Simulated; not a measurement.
# GaIr: single-point calculation

System: GaIr (Pm-3m, 2 atoms in the cell).
Method: DFT, PBEsol, all-electron LAPW, Dirac equation with spin-orbit coupling; levels and slopes on a fine mesh, independent-particle optical spectra.

The structure derives from an entry of the Crystallography Open Database. It belongs to a series of runs on one base structure; here: spin-orbit coupling on. Figures and captions count atoms from 1; the log counts them from 0 in places.

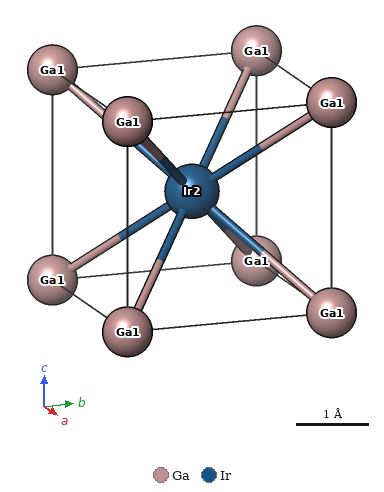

Figure 1. The structure as given in the input (ball-and-stick view of the cell of the calculation, seen slightly off an axis; atoms are numbered from 1 in the order of the input).

Results in brief

| quantity | value |
| --- | --- |
| outcome | converged |
| space group (tolerance 0.01 Å) | Pm-3m (221) |
| electrons in bands (core shells apart) | 62 |
| free energy | −538583.3734 eV |
| Fermi energy | 25.172 eV |
| net moment of the cell | 0.00 μB |
| integrated absolute moment | 0.00 μB |
| pressure | 0.42 GPa |
| largest force (length of the vector) | under 0.001 eV/Å |
| hardware | 1 thread of Arm Neoverse V1, 24 GiB of memory available, shared host |
| wall time | 17 min |
| peak memory | 0.98 GiB |

Notes

The program warns: the optical spectrum is taken on partly filled bands.

Input
```yaml
crystal:
  lattice:
    - [3.01966063023, 0.0, 0.0]
    - [0.0, 3.01966063023, 0.0]
    - [0.0, 0.0, 3.01966063023]
  atoms:
    - { symbol: Ga, position: [0.0, 0.0, 0.0] }
    - { symbol: Ir, position: [0.5, 0.5, 0.5] }
kpoints:
  mp_grid: { grid: [10, 10, 10] }
scf:
  occupations: { method: fermi_dirac, width: 0.1 }
hamiltonian:
  xc: pbesol
  pseudopotentials: { kind: all_electron, lapw: { basis_error: 0.001 } }
magnetization:
  noncollinear: true
  spin_orbit: true
output:
  forces: true
  stress: true
  eigenvalues: true
  eigenstates:
    nscf_kmesh: { grid: [14, 14, 14] }
    de_dk: true
    e_range: [-14, 14]
  optics:
    e_range: [0, 20]
    de: 0.2
    sigma: 0.1
    bands: { spectra_wanted_up_to: 20 }
    nscf_kmesh: { grid: [14, 14, 14] }
    drude_damping: 0.05
checkpoint:
  write: ck
  write_wavefunctions: false
```

Launched with:
```bash
dft run input.yaml --threads 1 --pin off --max-ram 3072MiB --backend cpu --events-out ev --progress --plain --runs-dir out
```

Output
```
LAPW: plane waves up to 8.752 Å⁻¹, error target 1.0e-3 eV per atom; Dirac's equation on spinors; Ga in spheres of 1.275 Å, 21 of its electrons in bands; Ir in spheres of 1.340 Å, 41 of its electrons in bands (how accurate: hamiltonian.pseudopotentials.lapw.basis_error, Limitations)
Engine: dft, aarch64-unknown-linux-gnu
Pseudopotentials: kind: all_electron
Pseudopotential: Ga, LAPW, valence charge 21, lapw/all_electron/dirac/gaussian/Ga, Dirac's equation, gaussian nucleus
Pseudopotential: Ir, LAPW, valence charge 41, lapw/all_electron/dirac/gaussian/Ir, Dirac's equation, gaussian nucleus
Functional definition: PBEsol
  exchange = pbesol_x
  correlation = pbesol_c
non-collinear run that drives no moment, with spin-orbit: no starting moment large enough to seed its density (crystal.atoms[].spin), no starting occupations that ask for one, no magnetisation constraint and no magnetic field, so the semilocal B_xc is pinned to zero
Crystal: 2 atoms, lattice volume = 27.534 Å³
Basis set: ecut = 291.8067274974617 eV, 305 PW (Γ), exchange–correlation at level 2
Bands: 76, of which v1, the nominal top of the filled ones, is band 62 counted from 1 (61 counted from 0)
Symmetry: 48 space group operations + 48 with time reversal
Magnetic group: BNS 221.93 (UNI 1595), of the structure as read, at distance tolerance 3.0e-5 Å
k-points: 56 of 1000
Non-local potential: Ga, projectors of the file, none
Non-local potential: Ir, projectors of the file, none
Initial density: superposition of atomic densities (chi_scale 0.1, normalization cell, long waves kept (reshape's long-wave potential 0.00 eV rms))
Initial wavefunctions: plane waves of lowest kinetic energy (no species holds an atomic orbital)
Functional: x = pbesol(κ = 0.804, μ = 0.12345679012345678), c = pbesol(β = 0.046)
iter 1 solved again at ethr=5.52e-4 eV; its pass at ethr=1.00e-1 eV (dr2=3.42e-1 eV) is discarded
SCF iter   1: F=—  HF=-538583.632902 eV  |F-HF|=—  |Δ(HF+E_count)|=         —  Δρ=2.90e-2  dr2=3.42e-1  dr2_m=0.00e0 (ungated)  ethr=5.52e-4  |M|=0.00e0 ∫|m|=0.00e0 μB  β_m=0.30  ⟨swp⟩=2.6  Hψ=26496  notcnv=0
preconditioner: auto → Kerker (q_TF=auto, 3.124 Å⁻¹)  [metal: Δε(μ)=0.062 eV  Ē_g=17.259 eV  σ=0.100 eV  W_gap=0.15  n_scr=18 (ndim 8)  ℏωp=33.2 eV  f_vac=0.000  D(μ)=0.73/eV (n_scr^D=6)]
spin=Noncollinear: Kerker preconditioning applied to the charge; magnetization (m_x, m_y, m_z) channels mix plain (no charge-response kernel on spin).
SCF iter   2: F=—  HF=-538583.454869 eV  |F-HF|=—  |Δ(HF+E_count)|=   1.78e-1  Δρ=1.91e-2  dr2=1.34e-1  dr2_m=0.00e0 (ungated)  ethr=5.52e-4  |M|=0.00e0 ∫|m|=0.00e0 μB  β_m=0.39  ⟨swp⟩=2.0  Hψ=12536  notcnv=0
SCF iter   3: F=—  HF=-538583.396830 eV  |F-HF|=—  |Δ(HF+E_count)|=   5.80e-2  Δρ=1.23e-2  dr2=6.40e-2  dr2_m=0.00e0 (ungated)  ethr=2.16e-4  |M|=0.00e0 ∫|m|=0.00e0 μB  β_m=0.48  ⟨swp⟩=2.0  Hψ=12182  notcnv=0
SCF iter   4: F=—  HF=-538583.374463 eV  |F-HF|=—  |Δ(HF+E_count)|=         —  Δρ=4.97e-3  dr2=1.03e-2  dr2_m=0.00e0 (ungated)  ethr=1.03e-4  |M|=0.00e0 ∫|m|=0.00e0 μB  β_m=0.70  ⟨swp⟩=2.0  Hψ=11980  notcnv=0
the basis was enlarged: its passes take 5.5 MiB over the memory plan, 1 of 1 planned eigensolver slots
SCF iter   5: F=—  HF=-538583.375973 eV  |F-HF|=—  |Δ(HF+E_count)|=   1.51e-3  Δρ=3.01e-3  dr2=4.90e-3  dr2_m=0.00e0 (ungated)  ethr=1.66e-5  |M|=0.00e0 ∫|m|=0.00e0 μB  β_m=0.60  ⟨swp⟩=2.0  Hψ=12160  notcnv=0
iter 6 solved again at ethr=4.40e-7 eV; its pass at ethr=7.90e-6 eV (dr2=2.73e-4 eV) is discarded
SCF iter   6: F=—  HF=-538583.373485 eV  |F-HF|=—  |Δ(HF+E_count)|=   2.49e-3  Δρ=8.99e-4  dr2=2.73e-4  dr2_m=0.00e0 (ungated)  ethr=4.40e-7  |M|=0.00e0 ∫|m|=0.00e0 μB  β_m=0.62  ⟨swp⟩=2.0  Hψ=20846  notcnv=0
SCF iter   7: F=—  HF=-538583.373445 eV  |F-HF|=—  |Δ(HF+E_count)|=   4.06e-5  Δρ=4.85e-4  dr2=5.27e-5  dr2_m=0.00e0 (ungated)  ethr=4.40e-7  |M|=0.00e0 ∫|m|=0.00e0 μB  β_m=0.73  ⟨swp⟩=2.0  Hψ=12160  notcnv=0
SCF iter   8: F=—  HF=-538583.373441 eV  |F-HF|=—  |Δ(HF+E_count)|=   4.14e-6  Δρ=1.26e-4  dr2=3.04e-6  dr2_m=0.00e0 (ungated)  ethr=8.51e-8  |M|=0.00e0 ∫|m|=0.00e0 μB  β_m=0.86  ⟨swp⟩=2.0  Hψ=12162  notcnv=0
SCF iter   9: F=—  HF=-538583.373441 eV  |F-HF|=—  |Δ(HF+E_count)|=   3.97e-7  Δρ=3.29e-5  dr2=2.33e-7  dr2_m=0.00e0 (ungated)  ethr=4.90e-9  |M|=0.00e0 ∫|m|=0.00e0 μB  β_m=0.93  ⟨swp⟩=2.0  Hψ=12162  notcnv=0
SCF iter  10: F=—  HF=-538583.373441 eV  |F-HF|=—  |Δ(HF+E_count)|=   1.62e-8  Δρ=1.05e-5  dr2=3.36e-8  dr2_m=0.00e0 (ungated)  ethr=3.75e-10  |M|=0.00e0 ∫|m|=0.00e0 μB  β_m=0.97  ⟨swp⟩=2.0  Hψ=12162  notcnv=0
SCF iter  11: F=—  HF=-538583.373441 eV  |F-HF|=—  |Δ(HF+E_count)|=   1.86e-9  Δρ=4.15e-6  dr2=4.09e-9  dr2_m=0.00e0 (ungated)  ethr=5.42e-11  |M|=0.00e0 ∫|m|=0.00e0 μB  β_m=0.90  ⟨swp⟩=2.0  Hψ=12162  notcnv=0
SCF iter  12: F=—  HF=-538583.373441 eV  |F-HF|=—  |Δ(HF+E_count)|=   2.68e-9  Δρ=1.40e-6  dr2=5.78e-10  dr2_m=0.00e0 (ungated)  ethr=1.30e-11 (applied; sched 6.59e-12)  |M|=0.00e0 ∫|m|=0.00e0 μB  β_m=0.91  ⟨swp⟩=2.0  Hψ=12162  notcnv=0
SCF iter  13: F=—  HF=-538583.373441 eV  |F-HF|=—  |Δ(HF+E_count)|=  2.33e-10  Δρ=3.84e-7  dr2=3.30e-11  dr2_m=0.00e0 (ungated)  ethr=1.30e-11 (applied; sched 1.00e-12)  |M|=0.00e0 ∫|m|=0.00e0 μB  β_m=0.95  ⟨swp⟩=2.0  Hψ=12162  notcnv=0
SCF iter  14: F=-538583.373441 eV  HF=-538583.373441 eV  |F-HF|=5.82e-10  |Δ(HF+E_count)|=  8.15e-10  Δρ=6.69e-8  dr2=9.65e-13  dr2_m=0.00e0 (ungated)  ethr=1.30e-11 (applied; sched 1.00e-12)  |M|=0.00e0 ∫|m|=0.00e0 μB  ⟨swp⟩=2.0  Hψ=12162  notcnv=0
SCF 1 converged in 14 iterations: F = -538583.373441 eV  dr2 = 9.65e-13
```

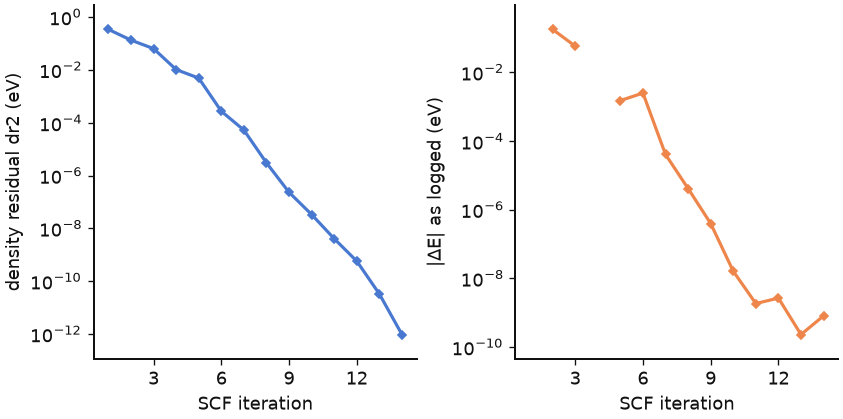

Figure 2. Convergence of the self-consistent field: density residual dr2 and size of the energy change against the SCF iteration. The residual falls at every step.

```
NSCF: frozen V_eff on 120 k-points
NSCF: frozen V_eff on 120 k-points
SCF converged after 14 iterations
Magnetization: |M| = 0.0000 μB,  M = (+0.0000, +0.0000, +0.0000) μB
Absolute magnetization: 0.0000 μB (∫|m|)
  site 0: m = (+0.0000, +0.0000, +0.0000) μB, |m| = 0.0000 μB  (R = 1.27 Å)
  site 1: m = (+0.0000, +0.0000, +0.0000) μB, |m| = 0.0000 μB  (R = 1.34 Å)
Free energy (F): -538583.373441 eV
Harris-Foulkes:  -538583.373441 eV  (|F-HF|=5.82e-10)
Internal energy: -538583.351317 eV  (E = F + TS)
E sigma→0 (E₀):  -538583.362379 eV
Entropy (-TS):   -0.022124 eV (-11.062 meV/atom)
Fermi energy:    25.172221 eV
--- Per-component energies (eV) ---
  E_band       = -3631.194928
  E_kinetic    = 607047.237774
  E_xc         = -11386.148930
  E_electrostatic = -1134244.440160  (all electrons and nuclei)
  E_smearing   = -0.022124  (= −TS)
  E_closure    = 0.000000  (closes the sum)
  E_atoms      = -538568.760134  (free atoms, spherical and without spin; not in F)
  Σ components = -538583.373441   (vs F -538583.373441, Δ=0.00e0)
  Basis errors (estimates in eV, not in F): energy 2.7e-4 per atom: plane waves 2.3e-4 (1.2e-4 summed), levels above the bands 1.2e-58, relativity 2.0e-7, radial functions 3.6e-5, core shells 7.9e-7; eigenvalues (radial functions only) 3.3e-6; not estimated: angular momenta, meshes, grids; target (lapw.basis_error) 1.0e-3; muffin-tin radii Ga 1.275 Å, Ir 1.340 Å
--- Forces (eV/Å), atoms counted from 1 ---
  atom   1  Ga    -0.00000000    -0.00000000     0.00000000
  atom   2  Ir    -0.00000000     0.00000000     0.00000000
  max |Σ_I F_I| component: 4.86e-30 eV/Å
--- Stress (GPa, compression-positive) ---
        0.419308       0.000000      -0.000000
        0.000000       0.419308      -0.000000
       -0.000000      -0.000000       0.419308
  P = ⅓ Tr σ = 0.4193 GPa (4.193 kbar)
--- Band table (eV; the first three rows and the last of 56) ---
  k-point 0: bands = ["-268.9018", "-268.9018", "-268.9018", "-268.9018", "-253.2572", "-253.2572", "-253.2572", "-253.2572", "-253.2302", "-253.2302", "-118.6569", "-118.6569", "-72.0258", "-72.0258", "-68.3996", "-68.3996", "-68.3996", "-68.3996", "-67.2232", "-67.2232", "-34.1390", "-34.1390", "-33.2177", "-33.2177", "-33.2177", "-33.2177", "-33.1890", "-33.1890", "-30.1066", "-30.1066", "-30.0910", "-30.0910", "-30.0910", "-30.0910", "-30.0643", "-30.0643", "-20.5574", "-20.5574", "-20.5574", "-20.5574", "9.4546", "9.4546", "9.4546", "9.4546", "9.9214", "9.9214", "9.9214", "9.9214", "10.0471", "10.0471", "12.2592", "12.2592", "19.8966", "19.8966", "19.8966", "19.8966", "23.4880", "23.4880", "23.4880", "23.4880", "24.2377", "24.2377", "28.1359", "28.1359", "29.2457", "29.2457", "29.2457", "29.2457", "34.4046", "34.4046", "37.6255", "37.6255", "37.6255", "37.6255", "42.7992", "42.7992"]
  k-point 1: bands = ["-268.9018", "-268.9018", "-268.9018", "-268.9018", "-253.2572", "-253.2572", "-253.2572", "-253.2572", "-253.2302", "-253.2302", "-118.6569", "-118.6569", "-72.0258", "-72.0258", "-68.3998", "-68.3998", "-68.3996", "-68.3996", "-67.2227", "-67.2227", "-34.1409", "-34.1409", "-33.2177", "-33.2177", "-33.2177", "-33.2177", "-33.1890", "-33.1890", "-30.1066", "-30.1066", "-30.0910", "-30.0910", "-30.0910", "-30.0910", "-30.0643", "-30.0643", "-20.5694", "-20.5694", "-20.5559", "-20.5559", "9.4587", "9.4587", "9.4685", "9.4685", "9.9242", "9.9242", "9.9258", "9.9258", "10.0452", "10.0452", "12.4589", "12.4589", "19.9234", "19.9234", "19.9426", "19.9426", "23.1696", "23.1696", "23.3638", "23.3638", "24.0458", "24.0458", "27.7516", "27.7516", "29.1377", "29.1377", "29.7625", "29.7625", "35.1227", "35.1227", "37.0262", "37.0262", "38.3440", "38.3440", "42.8822", "42.8822"]
  k-point 2: bands = ["-268.9018", "-268.9018", "-268.9018", "-268.9018", "-253.2572", "-253.2572", "-253.2572", "-253.2572", "-253.2302", "-253.2302", "-118.6569", "-118.6569", "-72.0260", "-72.0260", "-68.4001", "-68.4001", "-68.3996", "-68.3996", "-67.2214", "-67.2214", "-34.1457", "-34.1457", "-33.2178", "-33.2178", "-33.2177", "-33.2177", "-33.1889", "-33.1889", "-30.1067", "-30.1067", "-30.0911", "-30.0911", "-30.0909", "-30.0909", "-30.0643", "-30.0643", "-20.6007", "-20.6007", "-20.5520", "-20.5520", "9.4695", "9.4695", "9.5008", "9.5008", "9.9309", "9.9309", "9.9406", "9.9406", "10.0409", "10.0409", "13.0464", "13.0464", "19.9309", "19.9309", "19.9946", "19.9946", "22.4955", "22.4955", "22.8846", "22.8846", "23.8690", "23.8690", "26.2719", "26.2719", "30.2613", "30.2613", "31.0241", "31.0241", "35.7434", "35.7434", "35.8381", "35.8381", "40.7109", "40.7109", "42.1457", "42.1457"]
  k-point 55: bands = ["-268.9018", "-268.9018", "-268.9018", "-268.9018", "-253.2572", "-253.2572", "-253.2572", "-253.2572", "-253.2302", "-253.2302", "-118.6567", "-118.6567", "-72.0270", "-72.0270", "-68.4011", "-68.4011", "-68.4011", "-68.4011", "-67.2085", "-67.2085", "-34.1945", "-34.1945", "-33.2181", "-33.2181", "-33.2181", "-33.2181", "-33.1887", "-33.1887", "-30.1076", "-30.1076", "-30.0909", "-30.0909", "-30.0909", "-30.0909", "-30.0643", "-30.0643", "-20.7080", "-20.7080", "-20.7080", "-20.7080", "9.5317", "9.5317", "9.5317", "9.5317", "9.8638", "9.8638", "10.1242", "10.1242", "10.1242", "10.1242", "18.3408", "18.3408", "18.3408", "18.3408", "18.6426", "18.6426", "23.4354", "23.4354", "25.0521", "25.0521", "25.0521", "25.0521", "27.2405", "27.2405", "29.1577", "29.1577", "29.1577", "29.1577", "31.4266", "31.4266", "32.2744", "32.2744", "32.2744", "32.2744", "32.6962", "32.6962"]
--- Fermi surface from the table of eigenstates, both spin states counted (twice the sheets' area in a run without spin) ---
  How far the three rows differ hints at the mesh's error and does not bound it.
  reading                E - E_F (eV)   area (Å⁻²)  resistivity times mean free path along x, y, z (Ω·m²), under one mean free path over the surface
  by tetrahedra                0.0283       13.468  2.2700e-15  2.2700e-15  2.2700e-15
  by the states' slopes        0.0413       15.744  1.9418e-15  1.9418e-15  1.9418e-15
  on every second point  not read: on its mesh, or on one of the eight of every second point, the electrons fill whole bands (an insulator's do; a metal wants a denser output.eigenstates.nscf_kmesh)
```
